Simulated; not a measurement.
Sn4O11: geometry relaxation (part 6 of 6)

Continued. System: Sn4O11 (slab, 30 atoms in the cell). Method: DFT PBE+D3(BJ), scalar-relativistic, plane waves, PAW, no spin polarisation; cutoff 420 eV, 3×2×1 k-mesh, Gaussian smearing of 0.05 eV. The structure derives from an entry of the Crystallography Open Database. The input holds or restrains some coordinates. It belongs to a series of runs on one base structure; here: 2 O3 a cell, upright, over a top Sn site.

### Trajectory as extended XYZ, continued
```
30
Lattice="6.4601 0.0000 0.0000 0.0000 6.7789 0.0000 0.0000 0.0000 26.2643" Properties=species:S:1:pos:R:3:forces:R:3 step=29 energy=-60657.18604
O     0.0000    0.0000    8.0000    0.0014   0.0013   1.1001
O     3.2300    0.0000    8.0000    0.0014   0.0002   1.1375
Sn    0.0000    3.3894    9.3137    0.0009   0.0194   2.4277
Sn    3.2300    3.3894    9.3137   -0.0039   0.0218   2.1727
Sn    1.6150    0.0000    9.3137   -0.1181  -0.0100  -2.9346
Sn    4.8451    0.0000    9.3137    0.1218  -0.0072  -2.9369
O     1.6150    2.0758    9.3137   -0.0273   1.2321  -0.7091
O     4.8451    2.0758    9.3137    0.0207   1.2326  -0.7095
O     1.6150    4.7031    9.3137   -0.0369  -1.2290  -0.7322
O     4.8451    4.7031    9.3137    0.0297  -1.2274  -0.7295
O     0.0000    0.0000   10.6273   -0.0361   0.0215   1.3804
O     3.2300    0.0000   10.6273   -0.0057   0.0209   0.5482
O    -0.0060    3.3965   11.3984    0.0018  -0.0007  -0.0279
O     3.2256    3.4061   11.3627    0.0008  -0.0150   0.0002
Sn   -0.0085    0.0204   12.6885    0.0083  -0.0337   0.1329
Sn    3.2207    0.0164   12.6119   -0.0041   0.0083   0.0174
Sn    1.6324    3.4070   12.8238   -0.0236   0.0027  -0.0071
Sn    4.8094    3.4072   12.8238    0.0086  -0.0088  -0.0045
O     1.6270    5.5192   12.8263    0.0268  -0.0119  -0.0429
O     4.8182    5.5236   12.8443   -0.0208  -0.0005  -0.0283
O     1.6246    1.2960   12.8253    0.0078   0.0111   0.0092
O     4.8156    1.2943   12.8358   -0.0012   0.0108  -0.0002
O    -0.0153    3.4522   14.0259    0.0062   0.0191   0.0280
O     3.2189    3.4065   14.0472    0.0019  -0.0056  -0.0019
O     7.4042    4.2468   17.1258    0.0065  -0.1128  -0.0281
O     6.9522    3.0378   16.8488   -0.1019   0.0921  -0.0615
O     5.9102    2.9476   16.1426    0.1510  -0.0213   0.0628
O     5.9063    5.8586   16.7675    0.0543   0.0971  -0.2304
O     5.7132    6.0528   15.5561    0.0560   0.0152   0.0397
O     6.6570    6.8650   14.9410   -0.1277  -0.1230   0.1208
30
Lattice="6.4601 0.0000 0.0000 0.0000 6.7789 0.0000 0.0000 0.0000 26.2643" Properties=species:S:1:pos:R:3:forces:R:3 step=30 energy=-60657.19828
O     0.0000    0.0000    8.0000    0.0019  -0.0010   1.0973
O     3.2300    0.0000    8.0000    0.0002  -0.0026   1.1369
Sn    0.0000    3.3894    9.3137   -0.0036   0.0022   2.3948
Sn    3.2300    3.3894    9.3137    0.0036   0.0036   2.1602
Sn    1.6150    0.0000    9.3137   -0.1273  -0.0055  -2.9196
Sn    4.8451    0.0000    9.3137    0.1298   0.0005  -2.9228
O     1.6150    2.0758    9.3137   -0.0302   1.2354  -0.7155
O     4.8451    2.0758    9.3137    0.0289   1.2341  -0.7212
O     1.6150    4.7031    9.3137   -0.0307  -1.2365  -0.7199
O     4.8451    4.7031    9.3137    0.0291  -1.2312  -0.7200
O     0.0000    0.0000   10.6273   -0.0317   0.0177   1.4111
O     3.2300    0.0000   10.6273    0.0058   0.0385   0.5327
O    -0.0035    3.3876   11.3970   -0.0061  -0.0004   0.0071
O     3.2303    3.3890   11.3623   -0.0115  -0.0128  -0.0251
Sn   -0.0051    0.0032   12.6932    0.0020  -0.0255   0.0400
Sn    3.2234    0.0137   12.6114    0.0054   0.0196   0.0020
Sn    1.6362    3.3977   12.8177    0.0240   0.0017  -0.0021
Sn    4.8143    3.3975   12.8225   -0.0351  -0.0139  -0.0007
O     1.6368    5.5067   12.8018   -0.0148   0.0164  -0.0141
O     4.8150    5.5128   12.8294    0.0108  -0.0061  -0.0137
O     1.6236    1.2873   12.8363    0.0077  -0.0109   0.0133
O     4.8233    1.2853   12.8447   -0.0110   0.0099  -0.0011
O    -0.0078    3.4643   14.0269    0.0340   0.0015  -0.0238
O     3.2219    3.3970   14.0436    0.0081  -0.0042   0.0132
O     7.5452    4.1694   17.0241    0.0045  -0.0429   0.0424
O     7.0905    2.9528   16.7999    0.0604   0.0479  -0.1198
O     6.0373    2.8394   16.1188   -0.0659  -0.0071   0.0702
O     5.9848    5.7267   16.7268    0.0510   0.0564   0.0871
O     5.7534    5.9489   15.5334   -0.0075  -0.0150  -0.1571
O     6.6512    6.8225   14.9290   -0.0331  -0.0684   0.0664
30
Lattice="6.4601 0.0000 0.0000 0.0000 6.7789 0.0000 0.0000 0.0000 26.2643" Properties=species:S:1:pos:R:3:forces:R:3 step=32 energy=-60657.20805
O     0.0000    0.0000    8.0000    0.0019  -0.0058   1.0921
O     3.2300    0.0000    8.0000   -0.0008  -0.0083   1.1372
Sn    0.0000    3.3894    9.3137   -0.0086  -0.0356   2.3928
Sn    3.2300    3.3894    9.3137    0.0070  -0.0326   2.0934
Sn    1.6150    0.0000    9.3137   -0.1369   0.0057  -2.9103
Sn    4.8451    0.0000    9.3137    0.1385   0.0162  -2.9156
O     1.6150    2.0758    9.3137   -0.0326   1.2365  -0.7323
O     4.8451    2.0758    9.3137    0.0302   1.2351  -0.7421
O     1.6150    4.7031    9.3137   -0.0219  -1.2454  -0.6973
O     4.8451    4.7031    9.3137    0.0194  -1.2374  -0.6975
O     0.0000    0.0000   10.6273   -0.0313   0.0068   1.4526
O     3.2300    0.0000   10.6273    0.0180   0.0592   0.5260
O    -0.0046    3.3661   11.3972    0.0025   0.0096  -0.0303
O     3.2307    3.3580   11.3592   -0.0006  -0.0039   0.0161
Sn   -0.0026   -0.0276   12.6982   -0.0037  -0.0057  -0.0300
Sn    3.2259    0.0042   12.6110   -0.0047  -0.0035   0.0039
Sn    1.6408    3.3788   12.8103   -0.0469   0.0066   0.0107
Sn    4.8124    3.3771   12.8205    0.0518   0.0032   0.0230
O     1.6457    5.4856   12.7688   -0.0010   0.0006  -0.0136
O     4.8104    5.4915   12.8093    0.0076   0.0112   0.0033
O     1.6208    1.2666   12.8611    0.0120   0.0013   0.0039
O     4.8311    1.2659   12.8633   -0.0058  -0.0095   0.0137
O    -0.0033    3.4718   14.0203   -0.0078  -0.0117  -0.0094
O     3.2222    3.3828   14.0442   -0.0003  -0.0086  -0.0133
O     7.7419    4.0834   16.9374   -0.0023  -0.0965  -0.0163
O     7.3200    2.8625   16.6704   -0.0872   0.1080  -0.0347
O     6.1977    2.7457   16.1066    0.1038  -0.0390   0.0428
O     6.0859    5.5763   16.7104   -0.0226   0.0604  -0.0208
O     5.8140    5.8078   15.5269    0.1570   0.0504  -0.0364
O     6.6838    6.7190   14.9191   -0.1322  -0.0677   0.0881
30
Lattice="6.4601 0.0000 0.0000 0.0000 6.7789 0.0000 0.0000 0.0000 26.2643" Properties=species:S:1:pos:R:3:forces:R:3 step=33 energy=-60657.20996
O     0.0000    0.0000    8.0000    0.0024  -0.0057   1.0944
O     3.2300    0.0000    8.0000   -0.0011  -0.0081   1.1382
Sn    0.0000    3.3894    9.3137   -0.0106  -0.0344   2.3802
Sn    3.2300    3.3894    9.3137    0.0094  -0.0321   2.1167
Sn    1.6150    0.0000    9.3137   -0.1355   0.0050  -2.9113
Sn    4.8451    0.0000    9.3137    0.1372   0.0159  -2.9175
O     1.6150    2.0758    9.3137   -0.0331   1.2354  -0.7320
O     4.8451    2.0758    9.3137    0.0315   1.2332  -0.7435
O     1.6150    4.7031    9.3137   -0.0220  -1.2444  -0.6985
O     4.8451    4.7031    9.3137    0.0203  -1.2353  -0.6999
O     0.0000    0.0000   10.6273   -0.0352   0.0089   1.4468
O     3.2300    0.0000   10.6273    0.0211   0.0582   0.5307
O    -0.0044    3.3673   11.3958   -0.0008   0.0054  -0.0041
O     3.2318    3.3583   11.3603   -0.0032  -0.0037  -0.0073
Sn   -0.0029   -0.0273   12.6976    0.0034   0.0089  -0.0195
Sn    3.2256    0.0037   12.6112   -0.0036   0.0045   0.0050
Sn    1.6395    3.3788   12.8101   -0.0027   0.0010   0.0050
Sn    4.8149    3.3767   12.8220    0.0010  -0.0019   0.0144
O     1.6447    5.4856   12.7677   -0.0078  -0.0024   0.0016
O     4.8109    5.4917   12.8116    0.0133  -0.0037   0.0060
O     1.6209    1.2663   12.8618    0.0091   0.0010  -0.0056
O     4.8306    1.2651   12.8661   -0.0037  -0.0012  -0.0028
O    -0.0019    3.4665   14.0226    0.0193  -0.0025  -0.0263
O     3.2223    3.3818   14.0425   -0.0007  -0.0014   0.0020
O     7.7604    4.0771   16.9325    0.0259  -0.0026   0.0284
O     7.3414    2.8551   16.6796    0.0538   0.0218  -0.0301
O     6.2265    2.7246   16.1114   -0.0723  -0.0059   0.0232
O     6.1135    5.5854   16.7123   -0.0185  -0.0386   0.0329
O     5.8408    5.7977   15.5263    0.0660   0.1155  -0.0504
O     6.6736    6.7404   14.9220   -0.0670  -0.0910   0.0209
30
Lattice="6.4601 0.0000 0.0000 0.0000 6.7789 0.0000 0.0000 0.0000 26.2643" Properties=species:S:1:pos:R:3:forces:R:3 step=34 energy=-60657.21102
O     0.0000    0.0000    8.0000    0.0024  -0.0059   1.0947
O     3.2300    0.0000    8.0000   -0.0011  -0.0081   1.1384
Sn    0.0000    3.3894    9.3137   -0.0108  -0.0346   2.3782
Sn    3.2300    3.3894    9.3137    0.0100  -0.0330   2.1177
Sn    1.6150    0.0000    9.3137   -0.1348   0.0052  -2.9123
Sn    4.8451    0.0000    9.3137    0.1363   0.0162  -2.9185
O     1.6150    2.0758    9.3137   -0.0331   1.2350  -0.7324
O     4.8451    2.0758    9.3137    0.0322   1.2326  -0.7442
O     1.6150    4.7031    9.3137   -0.0207  -1.2441  -0.6983
O     4.8451    4.7031    9.3137    0.0195  -1.2348  -0.6999
O     0.0000    0.0000   10.6273   -0.0344   0.0092   1.4469
O     3.2300    0.0000   10.6273    0.0226   0.0571   0.5338
O    -0.0042    3.3679   11.3954   -0.0002   0.0015  -0.0009
O     3.2322    3.3571   11.3604   -0.0037  -0.0001  -0.0060
Sn   -0.0024   -0.0277   12.6975   -0.0014   0.0079  -0.0270
Sn    3.2260    0.0031   12.6113    0.0020   0.0025  -0.0006
Sn    1.6397    3.3783   12.8099    0.0006   0.0004   0.0005
Sn    4.8156    3.3762   12.8224    0.0006   0.0002   0.0116
O     1.6450    5.4850   12.7668   -0.0072   0.0033   0.0062
O     4.8117    5.4913   12.8119    0.0060  -0.0018   0.0052
O     1.6216    1.2659   12.8615    0.0011  -0.0054  -0.0010
O     4.8309    1.2645   12.8664   -0.0005  -0.0009  -0.0011
O    -0.0011    3.4662   14.0224    0.0035   0.0005  -0.0186
O     3.2224    3.3809   14.0424   -0.0006   0.0010   0.0033
O     7.7689    4.0832   16.9348    0.0155  -0.0240   0.0042
O     7.3534    2.8618   16.6715    0.0092   0.0371  -0.0073
O     6.2306    2.7327   16.1170   -0.0124  -0.0151   0.0148
O     6.1107    5.5856   16.7137   -0.0184  -0.0169   0.0303
O     5.8358    5.8014   15.5286    0.0776   0.0841  -0.0473
O     6.6733    6.7370   14.9224   -0.0609  -0.0706   0.0288
30
Lattice="6.4601 0.0000 0.0000 0.0000 6.7789 0.0000 0.0000 0.0000 26.2643" Properties=species:S:1:pos:R:3:forces:R:3 step=36 energy=-60657.21268
O     0.0000    0.0000    8.0000    0.0027  -0.0062   1.0982
O     3.2300    0.0000    8.0000   -0.0021  -0.0081   1.1403
Sn    0.0000    3.3894    9.3137   -0.0150  -0.0358   2.3804
Sn    3.2300    3.3894    9.3137    0.0150  -0.0349   2.1274
Sn    1.6150    0.0000    9.3137   -0.1290   0.0057  -2.9223
Sn    4.8451    0.0000    9.3137    0.1297   0.0171  -2.9304
O     1.6150    2.0758    9.3137   -0.0311   1.2322  -0.7327
O     4.8451    2.0758    9.3137    0.0320   1.2284  -0.7474
O     1.6150    4.7031    9.3137   -0.0174  -1.2416  -0.6974
O     4.8451    4.7031    9.3137    0.0179  -1.2307  -0.7014
O     0.0000    0.0000   10.6273   -0.0351   0.0103   1.4340
O     3.2300    0.0000   10.6273    0.0335   0.0545   0.5506
O    -0.0039    3.3683   11.3943    0.0002  -0.0038  -0.0017
O     3.2342    3.3553   11.3608   -0.0017   0.0044   0.0041
Sn   -0.0004   -0.0284   12.6949   -0.0023   0.0115  -0.0068
Sn    3.2281    0.0020   12.6120    0.0022  -0.0087  -0.0041
Sn    1.6407    3.3775   12.8086   -0.0026  -0.0025  -0.0043
Sn    4.8186    3.3751   12.8268    0.0029   0.0031   0.0032
O     1.6456    5.4844   12.7655    0.0081   0.0028   0.0069
O     4.8150    5.4907   12.8168   -0.0108   0.0026   0.0005
O     1.6240    1.2642   12.8624   -0.0093  -0.0016  -0.0003
O     4.8329    1.2629   12.8704    0.0068  -0.0014  -0.0008
O     0.0035    3.4625   14.0225   -0.0115   0.0026   0.0037
O     3.2227    3.3811   14.0433    0.0029  -0.0003  -0.0021
O     7.8588    4.0939   16.9215   -0.0165  -0.0383  -0.0274
O     7.4589    2.8713   16.6521   -0.0196   0.0190   0.0208
O     6.3131    2.7238   16.1489    0.0488   0.0080   0.0028
O     6.1493    5.5763   16.7213   -0.0214   0.0070   0.0039
O     5.8623    5.7935   15.5379    0.0402   0.0092  -0.0008
O     6.6861    6.7265   14.9266   -0.0189  -0.0051   0.0012
30
Lattice="6.4601 0.0000 0.0000 0.0000 6.7789 0.0000 0.0000 0.0000 26.2643" Properties=species:S:1:pos:R:3:forces:R:3 step=37 energy=-60657.21301
O     0.0000    0.0000    8.0000    0.0027  -0.0061   1.0992
O     3.2300    0.0000    8.0000   -0.0022  -0.0082   1.1406
Sn    0.0000    3.3894    9.3137   -0.0159  -0.0356   2.3824
Sn    3.2300    3.3894    9.3137    0.0157  -0.0344   2.1313
Sn    1.6150    0.0000    9.3137   -0.1277   0.0055  -2.9244
Sn    4.8451    0.0000    9.3137    0.1283   0.0169  -2.9327
O     1.6150    2.0758    9.3137   -0.0304   1.2314  -0.7326
O     4.8451    2.0758    9.3137    0.0313   1.2274  -0.7478
O     1.6150    4.7031    9.3137   -0.0173  -1.2407  -0.6979
O     4.8451    4.7031    9.3137    0.0178  -1.2295  -0.7023
O     0.0000    0.0000   10.6273   -0.0357   0.0104   1.4295
O     3.2300    0.0000   10.6273    0.0348   0.0546   0.5521
O    -0.0040    3.3684   11.3942    0.0002  -0.0030  -0.0046
O     3.2343    3.3559   11.3610   -0.0007   0.0038   0.0028
Sn   -0.0004   -0.0277   12.6943   -0.0007   0.0092  -0.0081
Sn    3.2282    0.0023   12.6120    0.0003  -0.0071  -0.0027
Sn    1.6406    3.3779   12.8084   -0.0066  -0.0012  -0.0001
Sn    4.8191    3.3756   12.8277    0.0062   0.0034   0.0041
O     1.6456    5.4850   12.7660    0.0066   0.0033   0.0069
O     4.8151    5.4913   12.8178   -0.0078   0.0032  -0.0001
O     1.6240    1.2645   12.8623   -0.0069  -0.0007  -0.0008
O     4.8332    1.2633   12.8708    0.0054  -0.0023  -0.0009
O     0.0042    3.4622   14.0228   -0.0071   0.0018   0.0022
O     3.2227    3.3817   14.0434    0.0020  -0.0015  -0.0021
O     7.8770    4.0934   16.9175   -0.0098  -0.0046  -0.0147
O     7.4786    2.8712   16.6540    0.0075  -0.0035   0.0176
O     6.3312    2.7197   16.1566    0.0070   0.0046  -0.0044
O     6.1548    5.5779   16.7222   -0.0159  -0.0011  -0.0045
O     5.8682    5.7933   15.5378    0.0165  -0.0099   0.0226
O     6.6874    6.7270   14.9272    0.0022   0.0138  -0.0107
```

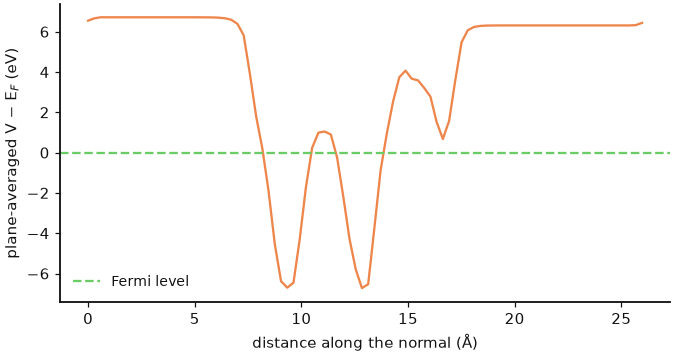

Figure 1. Plane average of the electrostatic potential energy of an electron across the cell, from the Fermi level. The vacuum level lies 6.31 eV above the Fermi level on the upper side and 6.72 eV on the lower.

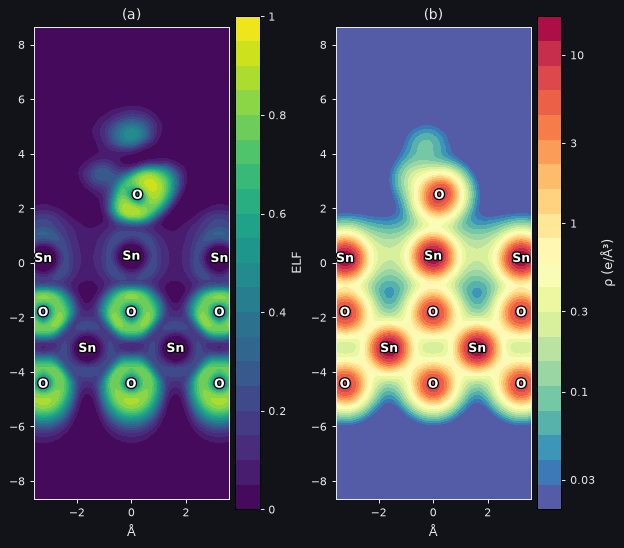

Figure 2. (a) electron localisation function; (b) valence electron density on the (010) plane of the calculation cell, a cut from vacuum to vacuum. The section cuts through O and Sn sites. Sn–O (1.98 Å): ρ is about 0.78 e/Å³ halfway; the ELF is about 0.25 at the midpoint. Sn–O (2.08 Å): the density is about 0.67 e/Å³ at the midpoint; the ELF is about 0.30 at the midpoint. The density dies away to nearly zero in the vacuum. The plotted fields are those of the smooth pseudo-waves, so they aren't physical inside the PAW spheres.

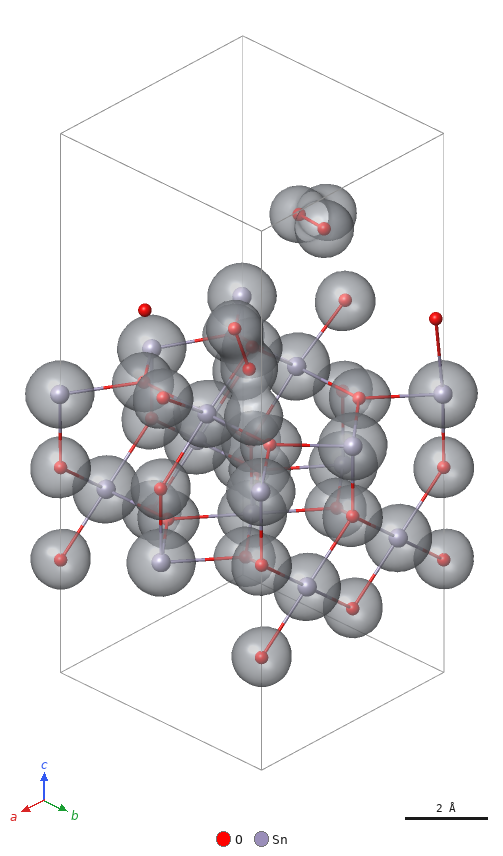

Figure 3. Isosurface of the valence pseudo-density at 1 e/Å³ (grey), seen at an oblique angle. Sticks mark near contacts. At this value the density breaks into separate islands; it holds about 70 % of the electrons treated as valence (semicore included). It is pinched off along the Sn–O (1.98 Å) contacts. On the grid the lowest density along these lines, outside the cores, is 3.4 e/Å³ (O–O, 1.24 Å), 0.78 e/Å³ (Sn–O, 1.98 Å), 2.8 e/Å³ (O–O, 1.31 Å) and 2.3 e/Å³ (O–O, 1.38 Å).

### Key numbers

| quantity | value |
| --- | --- |
| outcome | converged under the restraints of the input |
| electrons treated | 244 |
| free energy | −60657.2130 eV |
| vacuum level above the Fermi level, top face | 6.31 eV |
| vacuum level above the Fermi level, bottom face | 6.72 eV |
| Fermi energy | −1.764 eV |
| gap on the k-point mesh | 0.26 eV |
| final volume | 1150.17 Å³ |
| vacuum level above the Fermi level (upper face) | 6.31 eV |
| largest force (length of the vector) at the end, held atoms and coordinates included | 2.936 eV/Å |
| hardware | 4 threads of Intel Xeon (Sapphire Rapids), 32 GiB of memory available, shared host |
| wall time | 19 min (CPU time 60 min) |
| peak memory | 2.9 GiB |

### Notes

Warnings of the run: the exchange-correlation potential is rough where the density is thin.
